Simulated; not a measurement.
# Magnetic order in a calculation of MgMn₂O₄

MgMn₂O₄ (space group P1̄, No. 2). Collinear spins, PBEsol+U. Red arrows stand for moments up, blue ones for moments down; the arrows' direction in space is only a way to draw them. Other atoms are drawn small. Thin lines mark a cell that repeats in the calculation.

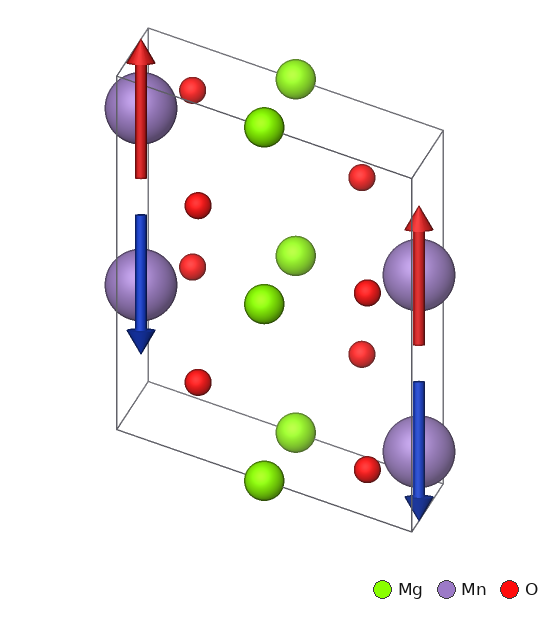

The Mn atoms carry 3.34 μB each, as the program attributes them to the atoms. Counted once each, as many moments point up as down, so the order is antiferromagnetic. Seen from any one Mn atom, both Mn at 2.90 Å are antiparallel; of the 2 Mn at 3.11 Å, 1 is parallel and 1 antiparallel; of the 2 Mn at 3.20 Å, 1 is parallel and 1 antiparallel. One run doesn't tell whether another order has a lower energy.

Run time: 14 s on 4 threads of Arm Neoverse V2, shared host (SCF, PBEsol+U, spin-polarised, MgMn2O4, 14 atoms, k-mesh 5×5×4, cutoff 420 eV).
